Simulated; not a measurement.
# Al₂P (quartet): PBE, r2SCAN, PBE0, B3LYP, wB97M-V, B2PLYP over vertical spin and charge gaps, cc-pVTZ

Aim: run Al₂P (quartet) with these functionals over vertical spin and charge gaps, and hold them against the top wave-function level at the same points.

Method: cc-pVTZ, all electrons in the functionals, frozen cores in the correlation of double hybrids and RPA; program: unnamed code, Gaussian basis.

The runs, in order: PBE, r2SCAN, PBE0, B3LYP, wB97M-V, B2PLYP, at charge 0, quartet; charge 0, doublet; charge 0, sextet; charge 1, triplet; charge 1, quintet.

12 further runs of the same task are left out: 7 for a known fault of the program, 5 set aside as unsound or not needed. Runs told in other sessions of the task aren't counted.

## 1. The system

The geometry is a PBE0/def2-TZVP stationary point (not a proven minimum).

3 atoms, charge 0, spin multiplicity 4.

Atoms are counted from 1 here; the program's logs count them from 0.

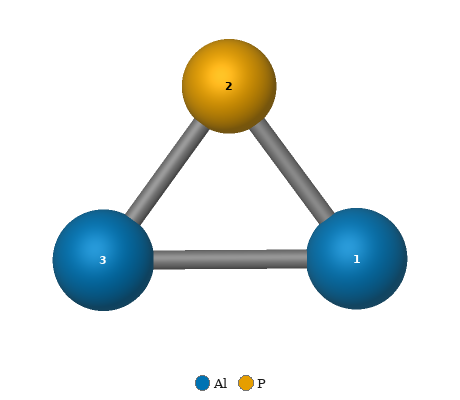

The geometry (aluminium blue, phosphorus amber); atoms are numbered from 1 in the order of the file.

Geometry (Å):

```xyz
3
charge 0, multiplicity 4
Al    0.00000   -0.66530   -1.33270
P     0.00000    1.15910    0.00000
Al    0.00000   -0.66530    1.33270
```

No dispersion term is added; wB97M-V holds VV10 nonlocal correlation. B3LYP takes the VWN-RPA correlation.

The geometry shown and the zero of energy belong to the point charge 0, quartet. The yardstick, UCCSD(T), and other wave-function levels (R restricted, U unrestricted, valence and pair active spaces) come from earlier runs.

## 2. PBE, charge 0, quartet

in.yaml reads:

```yaml
crystal:
  periodic: [false, false, false]
  atoms:
    - {symbol: Al, position_ang: [0.000000, -0.665301, -1.332700]}
    - {symbol: P, position_ang: [0.000000, 1.159099, 0.000000]}
    - {symbol: Al, position_ang: [0.000000, -0.665301, 1.332700]}
basis:
  gaussian: {orbitals: cc-pVTZ}
magnetization: {spin_polarized: true, initial_magnetization: 3}
hamiltonian: {xc: {name: PBE}}
output: {orbitals: {seedname: orbitals}}
```

Command:

```
$ dft run in.yaml --threads 2 --pin off --events-out ev --progress --plain --max-ram 24576MiB --backend cuda --devices 0, --max-vram 18GiB
```

The log of the run (excerpt; [...] marks lines left out):

```text
Functional definition: PBE
  name "PBE"
  cite "Perdew, Burke & Ernzerhof, Phys. Rev. Lett. 77, 3865 (1996) doi:10.1103/PhysRevLett.77.3865"
  parent pbe
[...]
811 factors; their error is unknown
[...]
mean field -22469.83629774 eV, -825.7512533398 hartree, gradient 1.0e-5 eV, S^2 3.758119; 11 other end points of the search recorded, 0 dependent functions left out
reference -22469.83633072 eV, -825.7512545518 hartree; 22, 19 occupied and 80, 83 virtual orbitals, 811 factors
Total energy: -22469.83633072 eV, -825.7512545518 hartree
```

Wall time 3.5 s (1 × H100 (card shared with other runs) with 2 threads of AMD EPYC 7R13, shared host); peak host memory 0.77 GiB.

From the report: ⟨S²⟩ of the determinant 3.758 (pure quartet: 3.75).

## 3. PBE, charge 0, doublet

in.yaml, as its differences from that of step 2:

```diff
@@ -8,3 +8,3 @@
   gaussian: {orbitals: cc-pVTZ}
-magnetization: {spin_polarized: true, initial_magnetization: 3}
+magnetization: {spin_polarized: true, initial_magnetization: 1}
 hamiltonian: {xc: {name: PBE}}
```

Launched as before.

The log of the run (excerpt; [...] marks lines left out):

```text
Functional definition: PBE
  name "PBE"
  cite "Perdew, Burke & Ernzerhof, Phys. Rev. Lett. 77, 3865 (1996) doi:10.1103/PhysRevLett.77.3865"
  parent pbe
[...]
811 factors; their error is unknown
[...]
mean field -22470.68354222 eV, -825.7823890002 hartree, gradient 1.8e-5 eV, S^2 0.765948; 12 other end points of the search recorded, 0 dependent functions left out
reference -22470.68357191 eV, -825.7823900914 hartree; 21, 20 occupied and 81, 82 virtual orbitals, 811 factors
Total energy: -22470.68357191 eV, -825.7823900914 hartree
```

Run time: 6.5 s. Hardware: 1 × H100 (card shared with other runs) with 2 threads of AMD EPYC 7R13, shared host; peak host memory 0.78 GiB.

From the report: ⟨S²⟩ of the determinant 0.766 (pure doublet: 0.75).

From charge 0, quartet: -19.5 kcal/mol.

## 4. PBE, charge 0, sextet

in.yaml, as its differences from that of step 3:

```diff
@@ -8,3 +8,3 @@
   gaussian: {orbitals: cc-pVTZ}
-magnetization: {spin_polarized: true, initial_magnetization: 1}
+magnetization: {spin_polarized: true, initial_magnetization: 5}
 hamiltonian: {xc: {name: PBE}}
```

The command is unchanged.

The log of the run (excerpt; [...] marks lines left out):

```text
Functional definition: PBE
  name "PBE"
  cite "Perdew, Burke & Ernzerhof, Phys. Rev. Lett. 77, 3865 (1996) doi:10.1103/PhysRevLett.77.3865"
  parent pbe
[...]
811 factors; their error is unknown
[...]
mean field -22467.22660099 eV, -825.6553487531 hartree, gradient 1.8e-5 eV, S^2 8.753778; 5 other end points of the search recorded, 0 dependent functions left out
reference -22467.22663460 eV, -825.6553499883 hartree; 23, 18 occupied and 79, 84 virtual orbitals, 811 factors
Total energy: -22467.22663460 eV, -825.6553499883 hartree
```

Wall time 5.5 s (1 × H100 (card shared with other runs) with 2 threads of AMD EPYC 7R13, shared host); peak host memory 0.78 GiB.

From the report: ⟨S²⟩ of the determinant 8.754 (pure sextet: 8.75).

From charge 0, quartet: +60.2 kcal/mol.

## 5. PBE, charge 1, triplet

in.yaml, as its differences from that of step 4:

```diff
@@ -8,3 +8,4 @@
   gaussian: {orbitals: cc-pVTZ}
-magnetization: {spin_polarized: true, initial_magnetization: 5}
+total_charge: 1
+magnetization: {spin_polarized: true, initial_magnetization: 2}
 hamiltonian: {xc: {name: PBE}}
```

The command is unchanged.

The log of the run (excerpt; [...] marks lines left out):

```text
Functional definition: PBE
  name "PBE"
  cite "Perdew, Burke & Ernzerhof, Phys. Rev. Lett. 77, 3865 (1996) doi:10.1103/PhysRevLett.77.3865"
  parent pbe
[...]
811 factors; their error is unknown
[...]
mean field -22463.21480260 eV, -825.5079178818 hartree, gradient 4.7e-5 eV, S^2 2.011934; 13 other end points of the search recorded, 0 dependent functions left out
reference -22463.21483726 eV, -825.5079191554 hartree; 21, 19 occupied and 81, 83 virtual orbitals, 811 factors
Total energy: -22463.21483726 eV, -825.5079191554 hartree
```

Run time: 7 s. Hardware: 1 × H100 (card shared with other runs) with 2 threads of AMD EPYC 7R13, shared host; peak host memory 0.78 GiB.

From the report: ⟨S²⟩ of the determinant 2.012 (pure triplet: 2.00).

From charge 0, quartet: +152.7 kcal/mol.

## 6. PBE, charge 1, quintet

in.yaml, as its differences from that of step 5:

```diff
@@ -9,3 +9,3 @@
 total_charge: 1
-magnetization: {spin_polarized: true, initial_magnetization: 2}
+magnetization: {spin_polarized: true, initial_magnetization: 4}
 hamiltonian: {xc: {name: PBE}}
```

Launched as before.

The log of the run (excerpt; [...] marks lines left out):

```text
Functional definition: PBE
  name "PBE"
  cite "Perdew, Burke & Ernzerhof, Phys. Rev. Lett. 77, 3865 (1996) doi:10.1103/PhysRevLett.77.3865"
  parent pbe
[...]
811 factors; their error is unknown
[...]
mean field -22461.52716090 eV, -825.4458981930 hartree, gradient 1.8e-5 eV, S^2 6.003838; 3 other end points of the search recorded, 0 dependent functions left out
reference -22461.52719985 eV, -825.4458996246 hartree; 22, 18 occupied and 80, 84 virtual orbitals, 811 factors
Total energy: -22461.52719985 eV, -825.4458996246 hartree
```

It took 5.5 s on 1 × H100 (card shared with other runs) with 2 threads of AMD EPYC 7R13, shared host; peak host memory 0.78 GiB.

From the report: ⟨S²⟩ of the determinant 6.004 (pure quintet: 6.00).

From charge 0, quartet: +191.6 kcal/mol.

## 7. r2SCAN, charge 0, quartet

in.yaml reads:

```yaml
crystal:
  periodic: [false, false, false]
  atoms:
    - {symbol: Al, position_ang: [0.000000, -0.665301, -1.332700]}
    - {symbol: P, position_ang: [0.000000, 1.159099, 0.000000]}
    - {symbol: Al, position_ang: [0.000000, -0.665301, 1.332700]}
basis:
  gaussian: {orbitals: cc-pVTZ}
magnetization: {spin_polarized: true, initial_magnetization: 3}
hamiltonian: {xc: {name: r2SCAN}}
output: {forces: true}
```

Launched as before.

The log of the run:

```text
Functional definition: r2SCAN
  name "r2SCAN"
  cite "Furness, Kaplan, Ning, Perdew & Sun, J. Phys. Chem. Lett. 11, 8208 (2020) doi:10.1021/acs.jpclett.0c02405"
  cite "Furness, Kaplan, Ning, Perdew & Sun, J. Phys. Chem. Lett. 11, 9248 (2020) doi:10.1021/acs.jpclett.0c03077"
  parent r2scan
  parameter k0 = 0.174
  parameter k1 = 0.065
  parameter a1 = 4.9479
  exchange = r2scan_x(k0 = k0, k1 = k1, a1 = a1)
  correlation = r2scan_c
811 factors; their error is unknown
mean field evaluation 1: about -22475.6614 eV, gradient 2.1e1 eV
mean field evaluation 2: about -22451.9271 eV, gradient 5.0e1 eV
mean field evaluation 4: about -22479.1587 eV, gradient 4.5e0 eV
mean field evaluation 8: about -22479.3321 eV, gradient 5.4e-2 eV
mean field evaluation 16: about -22479.3120 eV, gradient 1.9e-4 eV
mean field evaluation 32: about -22478.3145 eV, gradient 8.4e-1 eV
mean field -22479.31196637 eV, -826.0994777393 hartree, gradient 2.9e-5 eV, S^2 3.766535; 5 other end points of the search recorded, 0 dependent functions left out
the calculation of the forces begins
reference -22479.31198144 eV, -826.0994782929 hartree; 22, 19 occupied and 80, 83 virtual orbitals, 811 factors
Total energy: -22479.31198144 eV, -826.0994782929 hartree
Atom 0 at     0.000000    -0.665301    -1.332700 Å, force     0.000000    -0.015888    -0.021189 eV/Å
Atom 1 at     0.000000     1.159099     0.000000 Å, force    -0.000000     0.031776    -0.000000 eV/Å
Atom 2 at     0.000000    -0.665301     1.332700 Å, force     0.000000    -0.015888     0.021189 eV/Å
Dipole moment:     0.000000    -0.394917    -0.000000 e Å
```

Wall time 3.4 s (1 × H100 (card shared with other runs) with 2 threads of AMD EPYC 7R13, shared host); peak host memory 0.8 GiB.

From the report: ⟨S²⟩ of the determinant 3.767 (pure quartet: 3.75).

## 8. r2SCAN, charge 0, doublet

in.yaml, as its differences from that of step 7:

```diff
@@ -8,4 +8,3 @@
   gaussian: {orbitals: cc-pVTZ}
-magnetization: {spin_polarized: true, initial_magnetization: 3}
+magnetization: {spin_polarized: true, initial_magnetization: 1}
 hamiltonian: {xc: {name: r2SCAN}}
-output: {forces: true}
```

Same command.

The log of the run (excerpt; [...] marks lines left out):

```text
Functional definition: r2SCAN
  name "r2SCAN"
  cite "Furness, Kaplan, Ning, Perdew & Sun, J. Phys. Chem. Lett. 11, 8208 (2020) doi:10.1021/acs.jpclett.0c02405"
  cite "Furness, Kaplan, Ning, Perdew & Sun, J. Phys. Chem. Lett. 11, 9248 (2020) doi:10.1021/acs.jpclett.0c03077"
  parent r2scan
[...]
811 factors; their error is unknown
[...]
mean field -22479.98285804 eV, -826.1241325535 hartree, gradient 1.4e-5 eV, S^2 0.885440; 17 other end points of the search recorded, 0 dependent functions left out
reference -22479.98287191 eV, -826.1241330629 hartree; 21, 20 occupied and 81, 82 virtual orbitals, 811 factors
Total energy: -22479.98287191 eV, -826.1241330629 hartree
```

Wall time 9.5 s (1 × H100 (card shared with other runs) with 2 threads of AMD EPYC 7R13, shared host); peak host memory 0.82 GiB.

From the report: ⟨S²⟩ of the determinant 0.885 (pure doublet: 0.75).

From charge 0, quartet: -15.5 kcal/mol.

## 9. r2SCAN, charge 0, sextet

in.yaml, as its differences from that of step 8:

```diff
@@ -8,3 +8,3 @@
   gaussian: {orbitals: cc-pVTZ}
-magnetization: {spin_polarized: true, initial_magnetization: 1}
+magnetization: {spin_polarized: true, initial_magnetization: 5}
 hamiltonian: {xc: {name: r2SCAN}}
```

The command is unchanged.

The log of the run (excerpt; [...] marks lines left out):

```text
Functional definition: r2SCAN
  name "r2SCAN"
  cite "Furness, Kaplan, Ning, Perdew & Sun, J. Phys. Chem. Lett. 11, 8208 (2020) doi:10.1021/acs.jpclett.0c02405"
  cite "Furness, Kaplan, Ning, Perdew & Sun, J. Phys. Chem. Lett. 11, 9248 (2020) doi:10.1021/acs.jpclett.0c03077"
  parent r2scan
[...]
811 factors; their error is unknown
[...]
mean field -22476.80452138 eV, -826.0073308352 hartree, gradient 5.4e-5 eV, S^2 8.758473; 5 other end points of the search recorded, 0 dependent functions left out
reference -22476.80453624 eV, -826.0073313816 hartree; 23, 18 occupied and 79, 84 virtual orbitals, 811 factors
Total energy: -22476.80453624 eV, -826.0073313816 hartree
```

Wall time 5.5 s (1 × H100 (card shared with other runs) with 2 threads of AMD EPYC 7R13, shared host); peak host memory 0.8 GiB.

From the report: ⟨S²⟩ of the determinant 8.758 (pure sextet: 8.75).

From charge 0, quartet: +57.8 kcal/mol.

## 10. r2SCAN, charge 1, triplet

in.yaml, as its differences from that of step 9:

```diff
@@ -8,3 +8,5 @@
   gaussian: {orbitals: cc-pVTZ}
-magnetization: {spin_polarized: true, initial_magnetization: 5}
+total_charge: 1
+magnetization: {spin_polarized: true, initial_magnetization: 2}
 hamiltonian: {xc: {name: r2SCAN}}
+output: {forces: true}
```

The command is unchanged.

The log of the run:

```text
Functional definition: r2SCAN
  name "r2SCAN"
  cite "Furness, Kaplan, Ning, Perdew & Sun, J. Phys. Chem. Lett. 11, 8208 (2020) doi:10.1021/acs.jpclett.0c02405"
  cite "Furness, Kaplan, Ning, Perdew & Sun, J. Phys. Chem. Lett. 11, 9248 (2020) doi:10.1021/acs.jpclett.0c03077"
  parent r2scan
  parameter k0 = 0.174
  parameter k1 = 0.065
  parameter a1 = 4.9479
  exchange = r2scan_x(k0 = k0, k1 = k1, a1 = a1)
  correlation = r2scan_c
811 factors; their error is unknown
mean field evaluation 1: about -22461.5066 eV, gradient 3.7e1 eV
mean field evaluation 2: about -22389.1608 eV, gradient 7.3e1 eV
mean field evaluation 4: about -22469.2982 eV, gradient 1.9e1 eV
mean field evaluation 8: about -22472.6092 eV, gradient 8.3e-2 eV
mean field evaluation 16: about -22472.5885 eV, gradient 5.9e-4 eV
mean field evaluation 32: about -22471.6787 eV, gradient 2.2e-1 eV
mean field -22472.58849628 eV, -825.8523947705 hartree, gradient 5.1e-5 eV, S^2 2.034212; 7 other end points of the search recorded, 0 dependent functions left out
the calculation of the forces begins
reference -22472.58851214 eV, -825.8523953536 hartree; 21, 19 occupied and 81, 83 virtual orbitals, 811 factors
Total energy: -22472.58851214 eV, -825.8523953536 hartree
Atom 0 at     0.000000    -0.665301    -1.332700 Å, force     0.000000     0.258372    -0.584666 eV/Å
Atom 1 at     0.000000     1.159099     0.000000 Å, force    -0.000000    -0.516744    -0.000000 eV/Å
Atom 2 at     0.000000    -0.665301     1.332700 Å, force     0.000000     0.258372     0.584666 eV/Å
Dipole moment:     0.000000    -0.635001    -0.000000 e Å
```

It took 4 s on 1 × H100 (card shared with other runs) with 2 threads of AMD EPYC 7R13, shared host; peak host memory 0.82 GiB.

From the report: ⟨S²⟩ of the determinant 2.034 (pure triplet: 2.00).

From charge 0, quartet: +155.0 kcal/mol.

## 11. r2SCAN, charge 1, quintet

in.yaml, as its differences from that of step 10:

```diff
@@ -9,3 +9,3 @@
 total_charge: 1
-magnetization: {spin_polarized: true, initial_magnetization: 2}
+magnetization: {spin_polarized: true, initial_magnetization: 4}
 hamiltonian: {xc: {name: r2SCAN}}
```

The command is unchanged.

The log of the run:

```text
Functional definition: r2SCAN
  name "r2SCAN"
  cite "Furness, Kaplan, Ning, Perdew & Sun, J. Phys. Chem. Lett. 11, 8208 (2020) doi:10.1021/acs.jpclett.0c02405"
  cite "Furness, Kaplan, Ning, Perdew & Sun, J. Phys. Chem. Lett. 11, 9248 (2020) doi:10.1021/acs.jpclett.0c03077"
  parent r2scan
  parameter k0 = 0.174
  parameter k1 = 0.065
  parameter a1 = 4.9479
  exchange = r2scan_x(k0 = k0, k1 = k1, a1 = a1)
  correlation = r2scan_c
811 factors; their error is unknown
mean field evaluation 1: about -22465.4696 eV, gradient 2.6e1 eV
mean field evaluation 2: about -22445.8683 eV, gradient 4.8e1 eV
mean field evaluation 4: about -22470.7948 eV, gradient 5.3e0 eV
mean field evaluation 8: about -22471.0385 eV, gradient 3.5e-2 eV
mean field evaluation 16: about -22471.0178 eV, gradient 2.7e-5 eV
mean field evaluation 32: about -22470.8383 eV, gradient 1.8e0 eV
mean field -22471.01775345 eV, -825.7946710363 hartree, gradient 2.0e-5 eV, S^2 6.009182; 5 other end points of the search recorded, 0 dependent functions left out
the calculation of the forces begins
reference -22471.01776955 eV, -825.7946716281 hartree; 22, 18 occupied and 80, 84 virtual orbitals, 811 factors
Total energy: -22471.01776955 eV, -825.7946716281 hartree
Atom 0 at     0.000000    -0.665301    -1.332700 Å, force    -0.000000    -0.971827    -1.361873 eV/Å
Atom 1 at     0.000000     1.159099     0.000000 Å, force     0.000000     1.943654     0.000000 eV/Å
Atom 2 at     0.000000    -0.665301     1.332700 Å, force    -0.000000    -0.971827     1.361873 eV/Å
Dipole moment:     0.000000    -0.476084    -0.000000 e Å
```

Run time: 8.5 s. Hardware: 1 × H100 (card shared with other runs) with 2 threads of AMD EPYC 7R13, shared host; peak host memory 0.81 GiB.

From the report: ⟨S²⟩ of the determinant 6.009 (pure quintet: 6.00).

From charge 0, quartet: +191.3 kcal/mol.

## 12. PBE0, charge 0, quartet

in.yaml, as its differences from that of step 11:

```diff
@@ -8,5 +8,4 @@
   gaussian: {orbitals: cc-pVTZ}
-total_charge: 1
-magnetization: {spin_polarized: true, initial_magnetization: 4}
-hamiltonian: {xc: {name: r2SCAN}}
-output: {forces: true}
+magnetization: {spin_polarized: true, initial_magnetization: 3}
+hamiltonian: {xc: {name: PBE0}}
+output: {forces: true, orbitals: {seedname: orbitals}}
```

Same command.

The log of the run (excerpt; [...] marks lines left out):

```text
Functional definition: PBE0
  name "PBE0"
  cite "Adamo & Barone, J. Chem. Phys. 110, 6158 (1999) doi:10.1063/1.478522"
  cite "Perdew, Burke & Ernzerhof, Phys. Rev. Lett. 77, 3865 (1996) doi:10.1103/PhysRevLett.77.3865"
  parent pbe
[...]
854 factors; their error is unknown
[...]
mean field -22471.73035516 eV, -825.8208586662 hartree, gradient 2.1e-5 eV, S^2 3.763548; 1 other end points of the search recorded, 0 dependent functions left out
[...]
reference -22471.73038000 eV, -825.8208595792 hartree; 22, 19 occupied and 80, 83 virtual orbitals, 854 factors
Total energy: -22471.73038000 eV, -825.8208595792 hartree
Atom 0 at     0.000000    -0.665301    -1.332700 Å, force    -0.000000    -0.055354    -0.056727 eV/Å
Atom 1 at     0.000000     1.159099     0.000000 Å, force     0.000000     0.110707    -0.000000 eV/Å
Atom 2 at     0.000000    -0.665301     1.332700 Å, force     0.000000    -0.055354     0.056727 eV/Å
Dipole moment:     0.000000    -0.382207    -0.000000 e Å
```

Wall time 2.6 s (1 × H100 (card shared with other runs) with 2 threads of AMD EPYC 7R13, shared host); peak host memory 0.79 GiB.

From the report: ⟨S²⟩ of the determinant 3.764 (pure quartet: 3.75).

## 13. PBE0, charge 0, doublet

in.yaml, as its differences from that of step 12:

```diff
@@ -8,4 +8,4 @@
   gaussian: {orbitals: cc-pVTZ}
-magnetization: {spin_polarized: true, initial_magnetization: 3}
+magnetization: {spin_polarized: true, initial_magnetization: 1}
 hamiltonian: {xc: {name: PBE0}}
-output: {forces: true, orbitals: {seedname: orbitals}}
+output: {orbitals: {seedname: orbitals}}
```

Launched as before.

The log of the run (excerpt; [...] marks lines left out):

```text
Functional definition: PBE0
  name "PBE0"
  cite "Adamo & Barone, J. Chem. Phys. 110, 6158 (1999) doi:10.1063/1.478522"
  cite "Perdew, Burke & Ernzerhof, Phys. Rev. Lett. 77, 3865 (1996) doi:10.1103/PhysRevLett.77.3865"
  parent pbe
[...]
854 factors; their error is unknown
[...]
mean field -22472.49238400 eV, -825.8488627095 hartree, gradient 1.4e-5 eV, S^2 0.805928; 4 other end points of the search recorded, 0 dependent functions left out
reference -22472.49240647 eV, -825.8488635353 hartree; 21, 20 occupied and 81, 82 virtual orbitals, 854 factors
Total energy: -22472.49240647 eV, -825.8488635353 hartree
```

It took 4.9 s on 1 × H100 (card shared with other runs) with 2 threads of AMD EPYC 7R13, shared host; peak host memory 0.79 GiB.

From the report: ⟨S²⟩ of the determinant 0.806 (pure doublet: 0.75).

From charge 0, quartet: -17.6 kcal/mol.

## 14. PBE0, charge 0, sextet

in.yaml, as its differences from that of step 13:

```diff
@@ -8,3 +8,3 @@
   gaussian: {orbitals: cc-pVTZ}
-magnetization: {spin_polarized: true, initial_magnetization: 1}
+magnetization: {spin_polarized: true, initial_magnetization: 5}
 hamiltonian: {xc: {name: PBE0}}
```

Same command.

The log of the run (excerpt; [...] marks lines left out):

```text
Functional definition: PBE0
  name "PBE0"
  cite "Adamo & Barone, J. Chem. Phys. 110, 6158 (1999) doi:10.1063/1.478522"
  cite "Perdew, Burke & Ernzerhof, Phys. Rev. Lett. 77, 3865 (1996) doi:10.1103/PhysRevLett.77.3865"
  parent pbe
[...]
854 factors; their error is unknown
[...]
mean field -22469.19266575 eV, -825.7276003005 hartree, gradient 2.3e-5 eV, S^2 8.756637; 2 other end points of the search recorded, 0 dependent functions left out
reference -22469.19269100 eV, -825.7276012286 hartree; 23, 18 occupied and 79, 84 virtual orbitals, 854 factors
Total energy: -22469.19269100 eV, -825.7276012286 hartree
```

Wall time 6 s (1 × H100 (card shared with other runs) with 2 threads of AMD EPYC 7R13, shared host); peak host memory 0.79 GiB.

From the report: ⟨S²⟩ of the determinant 8.757 (pure sextet: 8.75).

From charge 0, quartet: +58.5 kcal/mol.

## 15. PBE0, charge 1, triplet

in.yaml, as its differences from that of step 14:

```diff
@@ -8,4 +8,5 @@
   gaussian: {orbitals: cc-pVTZ}
-magnetization: {spin_polarized: true, initial_magnetization: 5}
+total_charge: 1
+magnetization: {spin_polarized: true, initial_magnetization: 2}
 hamiltonian: {xc: {name: PBE0}}
-output: {orbitals: {seedname: orbitals}}
+output: {forces: true, orbitals: {seedname: orbitals}}
```

The command is unchanged.

The log of the run (excerpt; [...] marks lines left out):

```text
Functional definition: PBE0
  name "PBE0"
  cite "Adamo & Barone, J. Chem. Phys. 110, 6158 (1999) doi:10.1063/1.478522"
  cite "Perdew, Burke & Ernzerhof, Phys. Rev. Lett. 77, 3865 (1996) doi:10.1103/PhysRevLett.77.3865"
  parent pbe
[...]
854 factors; their error is unknown
[...]
mean field -22465.07421520 eV, -825.5762500345 hartree, gradient 2.4e-5 eV, S^2 2.025587; 1 other end points of the search recorded, 0 dependent functions left out
[...]
reference -22465.07424138 eV, -825.5762509965 hartree; 21, 19 occupied and 81, 83 virtual orbitals, 854 factors
Total energy: -22465.07424138 eV, -825.5762509965 hartree
Atom 0 at     0.000000    -0.665301    -1.332700 Å, force    -0.000000     0.200914    -0.664514 eV/Å
Atom 1 at     0.000000     1.159099     0.000000 Å, force     0.000000    -0.401828    -0.000000 eV/Å
Atom 2 at     0.000000    -0.665301     1.332700 Å, force    -0.000000     0.200914     0.664514 eV/Å
Dipole moment:     0.000000    -0.624687    -0.000000 e Å
```

It took 3.1 s on 1 × H100 (card shared with other runs) with 2 threads of AMD EPYC 7R13, shared host; peak host memory 0.79 GiB.

From the report: ⟨S²⟩ of the determinant 2.026 (pure triplet: 2.00).

From charge 0, quartet: +153.5 kcal/mol.

(Continued in part 2 of 3.)
